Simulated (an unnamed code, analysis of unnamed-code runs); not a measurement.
## Migration in YSF (P4/nmm): H transfer from F to F, charge +1

How high is the barrier when H changes place in YSF (P4/nmm)? The case: H transfer from F to F, charge +1, in a cell of 36 host atoms with 1 H put in.

Program: the unnamed code. Level of theory: plane-wave PAW DFT, LDA; relaxation of all atoms of a defect supercell at fixed charge in a uniform background. Results are calculated unless marked as measured.

## 1. The structure

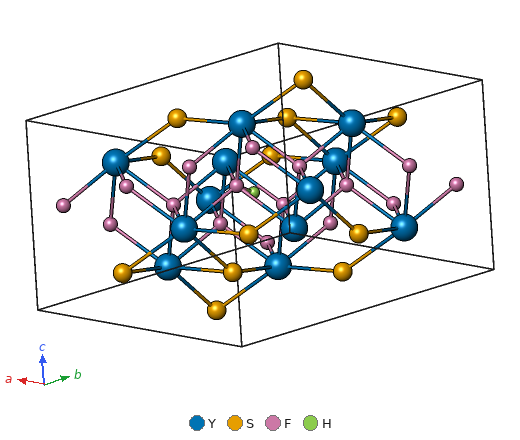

The starting structure, seen from a free direction (yttrium blue, sulfur orange, fluorine pink, hydrogen green). Some periodic images of atoms are drawn too.

The cell holds 37 atoms: 12 Y, 12 S, 12 F and 1 H. Its edges and angles: a = 8.274 Å, b = 10.466 Å, c = 6.700 Å, α = 90.0°, β = 90.0°, γ = 108.4°. It derives from YSF (space group P4/nmm). Nearest the centre at fractional (0.167, 0.292, 0.000): H37 at 0.35 Å, F16 at 1.31 Å, F14 at 1.31 Å, Y4 at 2.00 Å, Y1 at 2.00 Å, S10 at 2.73 Å, S7 at 2.73 Å, F31 at 2.93 Å. The cell carries charge +1.

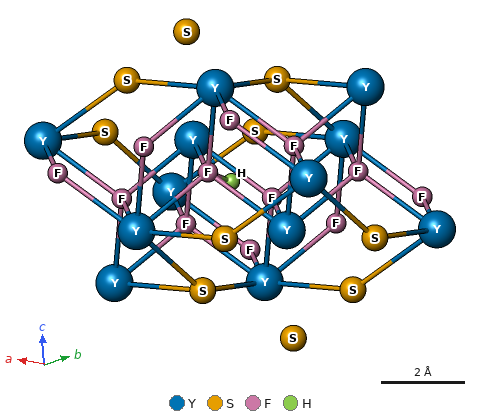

The atoms within 5 Å of the centre. Bonds to atoms that aren't drawn are left out.

Structure file:

```xyz
37
Lattice="7.4003 3.7001 0.0000 -7.4003 7.4003 0.0000 0.0000 0.0000 6.6996" Properties=species:S:1:pos:R:3 pbc="T T T"
Y     0.0000    1.8501    1.5117
Y     3.7001    1.8501    1.5117
Y     3.7001    5.5502    1.5117
Y    -1.8501    3.7001    5.1879
Y     1.8501    3.7001    5.1879
Y     5.5502    3.7001    5.1879
S     0.0000    1.8501    4.3076
S     3.7001    1.8501    4.3076
S     3.7001    5.5502    4.3076
S    -1.8501    3.7001    2.3919
S     1.8501    3.7001    2.3919
S     5.5502    3.7001    2.3919
F     0.0000    0.0000    0.0000
F     0.0000    3.7001    0.0000
F     3.7001    3.7001    0.0000
F    -1.8501    1.8501    0.0000
F     1.8501    1.8501    0.0000
F     1.8501    5.5502    0.0000
Y    -3.7001    5.5502    1.5117
Y     0.0000    5.5502    1.5117
Y     0.0000    9.2503    1.5117
Y    -5.5502    7.4003    5.1879
Y    -1.8501    7.4003    5.1879
Y     1.8501    7.4003    5.1879
S    -3.7001    5.5502    4.3076
S     0.0000    5.5502    4.3076
S     0.0000    9.2503    4.3076
S    -5.5502    7.4003    2.3919
S    -1.8501    7.4003    2.3919
S     1.8501    7.4003    2.3919
F    -3.7001    3.7001    0.0000
F    -3.7001    7.4003    0.0000
F     0.0000    7.4003    0.0000
F    -5.5502    5.5502    0.0000
F    -1.8501    5.5502    0.0000
F    -1.8501    9.2503    0.0000
H    -0.6796    3.0206    0.0000
```

The cell's shortest repeat is 6.7 Å.

## 2. Relaxation of the start point, charge +1

A barrier is counted from a minimum, so both ends are relaxed first. Small random displacements break the symmetry of the ideal sites, so that the defect can distort if it gains by it. The charge of +1 is set by the electron count, and a uniform background keeps the cell neutral.

qp1.start/input.yaml

```yaml
crystal:
  lattice:
    - [7.40027801, 3.700139, 0.0]
    - [-7.40027801, 7.40027801, 0.0]
    - [0.0, 0.0, 6.69955092]
  atoms:
    - { symbol: "Y", position: [0.16666667, 0.16666667, 0.2256396] }
    - { symbol: "Y", position: [0.5, 0.0, 0.2256396] }
    - { symbol: "Y", position: [0.83333333, 0.33333333, 0.2256396] }
    - { symbol: "Y", position: [0.16666667, 0.41666667, 0.7743604] }
    - { symbol: "Y", position: [0.5, 0.25, 0.7743604] }
    - { symbol: "Y", position: [0.83333333, 0.08333333, 0.7743604] }
    - { symbol: S, position: [0.16666667, 0.16666667, 0.64297043] }
    - { symbol: S, position: [0.5, 0.0, 0.64297043] }
    - { symbol: S, position: [0.83333333, 0.33333333, 0.64297043] }
    - { symbol: S, position: [0.16666667, 0.41666667, 0.35702957] }
    - { symbol: S, position: [0.5, 0.25, 0.35702957] }
    - { symbol: S, position: [0.83333333, 0.08333333, 0.35702957] }
    - { symbol: F, position: [0.0, 0.0, 0.0] }
    - { symbol: F, position: [0.33333333, 0.33333333, 0.0] }
    - { symbol: F, position: [0.66666667, 0.16666667, 0.0] }
    - { symbol: F, position: [0.0, 0.25, 0.0] }
    - { symbol: F, position: [0.33333333, 0.08333333, 0.0] }
    - { symbol: F, position: [0.66666667, 0.41666667, 0.0] }
    - { symbol: "Y", position: [0.16666667, 0.66666667, 0.2256396] }
    - { symbol: "Y", position: [0.5, 0.5, 0.2256396] }
    - { symbol: "Y", position: [0.83333333, 0.83333333, 0.2256396] }
    - { symbol: "Y", position: [0.16666667, 0.91666667, 0.7743604] }
    - { symbol: "Y", position: [0.5, 0.75, 0.7743604] }
    - { symbol: "Y", position: [0.83333333, 0.58333333, 0.7743604] }
    - { symbol: S, position: [0.16666667, 0.66666667, 0.64297043] }
    - { symbol: S, position: [0.5, 0.5, 0.64297043] }
    - { symbol: S, position: [0.83333333, 0.83333333, 0.64297043] }
    - { symbol: S, position: [0.16666667, 0.91666667, 0.35702957] }
    - { symbol: S, position: [0.5, 0.75, 0.35702957] }
    - { symbol: S, position: [0.83333333, 0.58333333, 0.35702957] }
    - { symbol: F, position: [0.0, 0.5, 0.0] }
    - { symbol: F, position: [0.33333333, 0.83333333, 0.0] }
    - { symbol: F, position: [0.66666667, 0.66666667, 0.0] }
    - { symbol: F, position: [0.0, 0.75, 0.0] }
    - { symbol: F, position: [0.33333333, 0.58333333, 0.0] }
    - { symbol: F, position: [0.66666667, 0.91666667, 0.0] }
    - { symbol: H, position: [0.21089, 0.302723, 0.0] }
total_charge: 1
basis:
  ecutwfc: 420
  xc_grid: 2
hamiltonian:
  xc: lda
kpoints:
  mp_grid: { grid: [1, 1, 1], shift: [0.25, 0.25, 0.25] }
scf:
  occupations: { method: fixed }
  max_iter: 80
output:
  forces: true
relax:
  f_tol: 0.02
  max_steps: 70
  random_displacement: { amplitude: 0.03, seed: 1316 }
```

Run with:

```console
$ dft run input.yaml --threads 4 --pin off --max-ram 7536MiB --backend cpu --events-out ev --progress --plain --runs-dir out
```

Numbers of over 12 decimals in the logs are rounded to 6 here.

Output:

```text
[... repeated set-up lines and file paths are left out, and long positions are rounded to six places ...]
The last accepted step is kept in <dir> (removed where the run ends without a failure and the disk answers)
Engine: dft, x86_64-unknown-linux-gnu
Pseudopotentials: kind: paw
Pseudopotential: Y, paw, valence charge 11, recommended cutoff 420 eV (normal), Y.paw
Pseudopotential: S, paw, valence charge 6, recommended cutoff 420 eV (normal), S.paw
Pseudopotential: F, paw, valence charge 7, recommended cutoff 420 eV (normal), F.paw
Pseudopotential: H, paw, valence charge 1, recommended cutoff 420 eV (normal), H.paw
Functional definition: SPW92
  exchange = slater_x
  correlation = pw_c
Crystal: 37 atoms, lattice volume = 550.342 Å³
Basis set: ecut = 420 eV, 10765 PW (Γ), exchange–correlation on 120×144×90 points (8 copies of the dense FFT grid, shifted against one another)
Bands: 181, of which v1, the nominal top of the filled ones, is band 144 counted from 1 (143 counted from 0)
Symmetry: 1 space group operations
k-points: 1
Non-local potential: Y, projectors of the file, l = 0: 3, l = 1: 2, l = 2: 2, l = 3: 1
Non-local potential: S, projectors of the file, l = 0: 2, l = 1: 2, l = 2: 2
Non-local potential: F, projectors of the file, l = 0: 2, l = 1: 2, l = 2: 1
Non-local potential: H, projectors of the file, l = 0: 2, l = 1: 1
PAW form: soft (Blöchl's): semilocal exchange-correlation on the pseudo side does not see the compensation charge
PAW frozen core: Y, regenerated for the run's functional, and the local potential with it (the file was generated under x = pbe(κ = 0.804, μ = 0.219515), c = pbe(β = 0.066725))
PAW frozen core: S, regenerated for the run's functional, and the local potential with it (the file was generated under x = pbe(κ = 0.804, μ = 0.219515), c = pbe(β = 0.066725))
PAW frozen core: F, regenerated for the run's functional, and the local potential with it (the file was generated under x = pbe(κ = 0.804, μ = 0.219515), c = pbe(β = 0.066725))
PAW one-centre angular grid: Y, 590 points (default); XC on 64 Gauss nodes
PAW one-centre angular grid: S, 110 points (default); XC on 64 Gauss nodes
PAW one-centre angular grid: F, 110 points (default); XC on 64 Gauss nodes
PAW one-centre angular grid: H, 110 points (default); XC on 64 Gauss nodes
Initial density: superposition of atomic densities (neutral atoms scaled as one to the charged cell's electrons: chi_scale 0, normalization atom), corrected by the library's trained network
Initial wavefunctions: pseudopotential atomic-orbital guess
Functional: x = slater, c = lda
SCF iter   1: F=—  HF=-65009.053841 eV  |F-HF|=—  |Δ(HF+E_count)|=         —  Δρ=1.07e-2  dr2=1.15e0  ethr=1.77e-3  ⟨swp⟩=4.0  Hψ=503  notcnv=0  defer=35
preconditioner: auto → Resta (q_TF=auto, 2.449 Å⁻¹)  ε∞=3.7  [insulator: Δε(μ)=2.270 eV  Ē_g=15.636 eV  n_scr=128 (ndim 8)  ℏωp=25.6 eV  f_vac=0.000  ε∞_Penn≈3.7]
SCF iter   2: F=—  HF=-65008.766352 eV  |F-HF|=—  |Δ(HF+E_count)|=   2.87e-1  Δρ=4.28e-3  dr2=1.21e-1  ethr=4.01e-4  ⟨swp⟩=3.0  Hψ=232  notcnv=0  defer=35
SCF iter   3: F=—  HF=-65008.727865 eV  |F-HF|=—  |Δ(HF+E_count)|=   3.85e-2  Δρ=1.68e-3  dr2=1.54e-2  ethr=4.21e-5  ⟨swp⟩=3.0  Hψ=236  notcnv=0  defer=35
SCF iter   4: F=—  HF=-65008.723399 eV  |F-HF|=—  |Δ(HF+E_count)|=   4.47e-3  Δρ=8.55e-4  dr2=3.05e-3  ethr=5.36e-6  ⟨swp⟩=3.0  Hψ=284  notcnv=0  defer=35
SCF iter   5: F=—  HF=-65008.722577 eV  |F-HF|=—  |Δ(HF+E_count)|=   8.22e-4  Δρ=2.10e-4  dr2=1.65e-4  ethr=1.06e-6  ⟨swp⟩=2.0  Hψ=314  notcnv=0  defer=35
SCF iter   6: F=—  HF=-65008.722530 eV  |F-HF|=—  |Δ(HF+E_count)|=   4.65e-5  Δρ=4.03e-5  dr2=1.01e-5  ethr=5.74e-8  ⟨swp⟩=2.0  Hψ=286  notcnv=0  defer=35
SCF iter   7: F=-65008.722528 eV  HF=-65008.722529 eV  |F-HF|=8.27e-7  |Δ(HF+E_count)|=   1.27e-6  Δρ=1.82e-5  dr2=1.34e-6  ethr=3.47e-9  ⟨swp⟩=4.0  Hψ=545  notcnv=0
SCF 1 converged in 7 iterations: F = -65008.722528 eV  dr2 = 1.34e-6
  greatest PAW one-centre occupation: 0.992 electrons in one spin orbital (limit 2), on the Y atom at site 18 (counted from 0), in its partial waves of l = 0
relax step   1: F+E_penalty+E_count = -65008.72252802 eV  Δ(F+E_penalty+E_count) = +0.000e0 eV  max|allowed force component| = 3.111e0 eV/Å  Δτ_max = 0.0000 Å  (7 SCF iters, dr2 threshold 1.00e-5 eV, accepted)
[... the SCF cycles and remarks between the steps are left out from here to the last step ...]
relax step   2: F+E_penalty+E_count = -65010.08779635 eV  Δ(F+E_penalty+E_count) = -1.365e0 eV  max|allowed force component| = 1.285e0 eV/Å  Δτ_max = 0.1950 Å  (6 SCF iters, dr2 threshold 1.00e-4 eV, accepted)
relax step   3: F+E_penalty+E_count = -65010.40395577 eV  Δ(F+E_penalty+E_count) = -3.162e-1 eV  max|allowed force component| = 9.545e-1 eV/Å  Δτ_max = 0.1256 Å  (6 SCF iters, dr2 threshold 1.00e-4 eV, accepted)
relax step   4: F+E_penalty+E_count = -65010.54480568 eV  Δ(F+E_penalty+E_count) = -1.408e-1 eV  max|allowed force component| = 5.999e-1 eV/Å  Δτ_max = 0.2000 Å  (6 SCF iters, dr2 threshold 1.00e-4 eV, accepted)
relax step   5: F+E_penalty+E_count = -65010.54334004 eV  Δ(F+E_penalty+E_count) = +1.466e-3 eV  max|allowed force component| = 8.078e-1 eV/Å  Δτ_max = 0.0976 Å  (5 SCF iters, dr2 threshold 1.00e-4 eV, rejected (line search))
relax step   6: F+E_penalty+E_count = -65010.58248544 eV  Δ(F+E_penalty+E_count) = -3.768e-2 eV  max|allowed force component| = 8.859e-2 eV/Å  Δτ_max = 0.0475 Å  (7 SCF iters, accepted)
relax step   7: F+E_penalty+E_count = -65010.58300429 eV  Δ(F+E_penalty+E_count) = -5.188e-4 eV  max|allowed force component| = 9.553e-2 eV/Å  Δτ_max = 0.0386 Å  (6 SCF iters, dr2 threshold 4.90e-7 eV, accepted)
relax step   8: F+E_penalty+E_count = -65010.58472884 eV  Δ(F+E_penalty+E_count) = -1.725e-3 eV  max|allowed force component| = 8.640e-3 eV/Å  Δτ_max = 0.0108 Å  (5 SCF iters, dr2 threshold 5.70e-7 eV, accepted)
iter 1 solved again at ethr=9.06e-11 eV; its pass at ethr=3.10e-3 eV (dr2=2.61e-7 eV) is discarded
SCF iter   1: F=—  HF=-65010.584729 eV  |F-HF|=—  |Δ(HF+E_count)|=         —  Δρ=8.07e-6  dr2=2.61e-7  ethr=9.06e-11  ⟨swp⟩=1.0  Hψ=392  notcnv=0  defer=33
SCF iter   2: F=-65010.584729 eV  HF=-65010.584729 eV  |F-HF|=2.09e-8  |Δ(HF+E_count)|=   3.38e-8  Δρ=3.92e-6  dr2=8.03e-8  ethr=3.47e-11  ⟨swp⟩=3.0  Hψ=559  notcnv=0
SCF 9 converged in 2 iterations: F = -65010.584729 eV  dr2 = 8.03e-8
relax step   9: F+E_penalty+E_count = -65010.58472889 eV  Δ(F+E_penalty+E_count) = -4.904e-8 eV  max|allowed force component| = 8.642e-3 eV/Å  Δτ_max = 0.0000 Å  (2 SCF iters, accepted)
SCF converged after 2 iterations
Free energy (F): -65010.584729 eV
Harris-Foulkes:  -65010.584729 eV  (|F-HF|=2.09e-8)
Internal energy: -65010.584729 eV  (E = F + TS)
E sigma→0 (E₀):  -65010.584729 eV
Fermi energy:    9.987354 eV
--- Per-component energies (eV) ---
  E_band       = -1041.754513
  E_kinetic    = 7467.374608
  E_local      = -14777.277621  (includes V_loc(G=0)·N_el)
  E_nonlocal   = 1902.660744
  E_hartree    = 5307.278261
  E_xc         = -4192.885301
  E_vxc        = -4700.834123  (∫ρ·V_xc dr)
  E_paw        = -41768.170892  (= ΣΔE_a)
  E_vpaw       = -1548.263675  (= ΣTr[D̂ρ^β])
  E_aug_tail   = 0.023707  (compensation charges beyond the density's cutoff)
  E_ewald      = -18956.740656
  E_core_change = 7.152421  (= ΣΔE_core)
  E_smearing   = -0.000000  (= −TS)
  E_closure    = 0.000000  (closes the sum)
  E_deformation_potential = 18.637629  (in the stress; not in F)
  Σ components = -65010.584729   (vs F -65010.584729, Δ=0.00e0)
--- Forces (eV/Å), atoms counted from 1 ---
  atom   1  Y      0.00290025    -0.00207775     0.00107314
  atom   2  Y     -0.00134788    -0.00227865     0.00053403
  atom   3  Y      0.00285054     0.00078676    -0.00161953
  atom   4  Y     -0.00142075     0.00007599     0.00245307
  atom   5  Y     -0.00154656    -0.00262799    -0.00007152
  atom   6  Y     -0.00032407     0.00153923    -0.00184383
  atom   7  S     -0.00864453    -0.00172966     0.00018725
  atom   8  S     -0.00791924    -0.00000108    -0.00116743
  atom   9  S     -0.00353561    -0.00218443    -0.00111302
  atom  10  S      0.00440077    -0.00243207    -0.00146961
  atom  11  S      0.00336362     0.00330578     0.00033232
  atom  12  S      0.00668438     0.00210874    -0.00089795
  atom  13  F      0.00090001     0.00015317     0.00099420
  atom  14  F      0.00025650     0.00500873    -0.00030287
  atom  15  F      0.00074738     0.00176095     0.00207724
  atom  16  F     -0.00145654    -0.00073729    -0.00101874
  atom  17  F     -0.00015261     0.00115742    -0.00130645
  atom  18  F     -0.00076371    -0.00001741    -0.00134855
  atom  19  Y      0.00158901     0.00226453    -0.00150355
  atom  20  Y     -0.00028943    -0.00351962     0.00230682
  atom  21  Y      0.00005611    -0.00076775     0.00009997
  atom  22  Y     -0.00064710    -0.00079203    -0.00142252
  atom  23  Y     -0.00054359     0.00112041    -0.00089036
  atom  24  Y     -0.00150762     0.00482143     0.00090525
  atom  25  S     -0.00300164    -0.00193784    -0.00012158
  atom  26  S      0.00027490    -0.00081311    -0.00075612
  atom  27  S     -0.00584599     0.00043272    -0.00091900
  atom  28  S      0.00420439     0.00318267     0.00063273
  atom  29  S      0.00663269    -0.00151603    -0.00059687
  atom  30  S      0.00194863    -0.00173189    -0.00012159
  atom  31  F     -0.00097194    -0.00074031     0.00240804
  atom  32  F      0.00084729    -0.00020777    -0.00017491
  atom  33  F     -0.00036275     0.00006649    -0.00168334
  atom  34  F     -0.00017368    -0.00122397     0.00143786
  atom  35  F      0.00063026     0.00003531     0.00122183
  atom  36  F      0.00101883     0.00050163     0.00144124
  atom  37  H      0.00105702    -0.00103094     0.00232108
  max |Σ_I F_I| component: 9.27e-5 eV/Å
--- Relaxed structure (9 steps of the walk, 8 accepted, 0 SCFs on fresh bases) ---
  F+E_penalty+E_count = -65010.58472889 eV   max|allowed force component| = 8.642e-3 eV/Å
  atoms:
    - { symbol: Y, position: [0.168471, 0.151456, 0.262561] }
    - { symbol: Y, position: [0.503945, 0.000702, 0.224815] }
    - { symbol: Y, position: [0.831756, 0.337080, 0.228098] }
    - { symbol: Y, position: [0.166361, 0.431627, 0.737329] }
    - { symbol: Y, position: [0.503077, 0.245936, 0.771907] }
    - { symbol: Y, position: [0.831575, 0.077926, 0.771575] }
    - { symbol: S, position: [0.166934, 0.166982, 0.656262] }
    - { symbol: S, position: [0.499310, -0.001236, 0.643311] }
    - { symbol: S, position: [0.832882, 0.332150, 0.642900] }
    - { symbol: S, position: [0.167997, 0.416076, 0.343670] }
    - { symbol: S, position: [0.501941, 0.250860, 0.357086] }
    - { symbol: S, position: [0.834960, 0.084683, 0.357141] }
    - { symbol: F, position: [0.002352, 0.001064, 0.007183] }
    - { symbol: F, position: [0.312733, 0.327348, 0.000367] }
    - { symbol: F, position: [0.678426, 0.169334, -0.000177] }
    - { symbol: F, position: [0.021926, 0.255491, -0.000414] }
    - { symbol: F, position: [0.337401, 0.084822, 0.006349] }
    - { symbol: F, position: [0.656356, 0.413650, 0.000149] }
    - { symbol: Y, position: [0.167989, 0.666780, 0.218730] }
    - { symbol: Y, position: [0.503304, 0.505112, 0.228409] }
    - { symbol: Y, position: [0.833622, 0.833543, 0.225137] }
    - { symbol: Y, position: [0.166838, 0.916245, 0.781286] }
    - { symbol: Y, position: [0.501220, 0.749489, 0.774900] }
    - { symbol: Y, position: [0.830872, 0.582279, 0.775158] }
    - { symbol: S, position: [0.165655, 0.671667, 0.637303] }
    - { symbol: S, position: [0.499811, 0.498371, 0.642884] }
    - { symbol: S, position: [0.833370, 0.832202, 0.643084] }
    - { symbol: S, position: [0.169144, 0.911381, 0.362664] }
    - { symbol: S, position: [0.501464, 0.750820, 0.356950] }
    - { symbol: S, position: [0.835606, 0.584239, 0.356699] }
    - { symbol: F, position: [-0.002577, 0.498146, -0.006408] }
    - { symbol: F, position: [0.334352, 0.833422, 0.000189] }
    - { symbol: F, position: [0.667724, 0.666671, 0.000419] }
    - { symbol: F, position: [0.000481, 0.749600, -0.000215] }
    - { symbol: F, position: [0.332443, 0.581953, -0.007260] }
    - { symbol: F, position: [0.667102, 0.916329, -0.000381] }
    - { symbol: H, position: [0.167327, 0.291401, -0.000222] }
```

Wall time 29 s (4 threads of Intel Xeon Platinum 8488C (Sapphire Rapids), shared host); peak memory 0.85 GiB; 96 s of CPU time.

Relaxation path:

| step | energy less that of the first step (eV) | largest force component (eV/Å) |
| --- | --- | --- |
| 1 | 0.0000 | 3.1111 |
| 2 | -1.3653 | 1.2850 |
| 3 | -1.6814 | 0.9545 |
| 4 | -1.8223 | 0.5999 |
| 5 | -1.8208 | 0.8078 |
| 6 | -1.8600 | 0.0886 |
| 7 | -1.8605 | 0.0955 |
| 8 | -1.8622 | 0.0086 |
| 9 | -1.8622 | 0.0086 |

Relaxation step 5 was tried and not accepted.

The atoms that moved most (Å, from the sites as typed, ahead of the random displacement, the mean shift of all atoms taken out):

```
atom      dx      dy      dz  length
 H37  -0.239  -0.240  -0.001   0.338
  Y4  -0.113   0.115  -0.248   0.296
  Y1   0.126  -0.101   0.247   0.295
 F16   0.122   0.127  -0.003   0.176
 F14  -0.108  -0.115   0.003   0.158
 F15   0.067   0.068  -0.001   0.096
 S10   0.014   0.006  -0.089   0.091
  S7   0.000   0.008   0.089   0.090
```

Final coordinates:

```xyz
37
Lattice="7.4003 3.7001 0.0000 -7.4003 7.4003 0.0000 0.0000 0.0000 6.6996" Properties=species:S:1:pos:R:3 pbc="T T T"
Y     0.1259    1.7442    1.7590
Y     3.7241    1.8699    1.5062
Y     3.6607    5.5721    1.5282
Y    -1.9630    3.8097    4.9398
Y     1.9029    3.6814    5.1714
Y     5.5772    3.6536    5.1692
S    -0.0004    1.8534    4.3967
S     3.7042    1.8384    4.3099
S     3.7056    5.5398    4.3071
S    -1.8359    3.7007    2.3024
S     1.8581    3.7137    2.3923
S     5.5523    3.7161    2.3927
F     0.0095    0.0166    0.0481
F    -0.1082    3.5796    0.0025
F     3.7674    3.7634   -0.0012
F    -1.7284    1.9718   -0.0028
F     1.8692    1.8761    0.0425
F     1.7961    5.4897    0.0010
Y    -3.6912    5.5559    1.4654
Y    -0.0134    5.6003    1.5302
Y     0.0006    9.2530    1.5083
Y    -5.5458    7.3978    5.2343
Y    -1.8373    7.4010    5.1915
Y     1.8397    7.3834    5.1932
S    -3.7446    5.5835    4.2696
S     0.0107    5.5375    4.3070
S     0.0086    9.2421    4.3084
S    -5.4928    7.3703    2.4297
S    -1.8453    7.4118    2.3914
S     1.8602    7.4154    2.3897
F    -3.7055    3.6769   -0.0429
F    -3.6933    7.4047    0.0013
F     0.0078    7.4042    0.0028
F    -5.5437    5.5490   -0.0014
F    -1.8464    5.5367   -0.0486
F    -1.8443    9.2495   -0.0026
H    -0.9182    2.7756   -0.0015
```

Neighbours of H37 at the end:

```csv
atom,distance (Å)
F16,1.141
F14,1.141
Y4,2.292
Y1,2.292
S7,2.644
S10,2.647
F13,2.911
F35,2.913
F17,2.929
F31,2.930
```

Among the atoms that came to bonding distance: F16–H37 1.14 Å (from 1.66).

Read from the output:

| Property | Result |
| --- | --- |
| free energy | -65010.5847 eV |
| largest move from the ideal geometry of this structure, a common shift of the far atoms taken out | 0.3530 Å |

The relaxation gained 1.862 eV and ended with a largest force component of 0.0086 eV/Å.

(Continued in part 2 of 2.)

[Logs are printed without paths, hosts, clocks, repeated set-up lines and the standing remarks that a program may print on its own settings, such as how far it seeks lower states.]

[Hosts, paths, dates, database ids (printed as entryN), source tags and the programs' standing remarks are cut or masked in the printed files.]
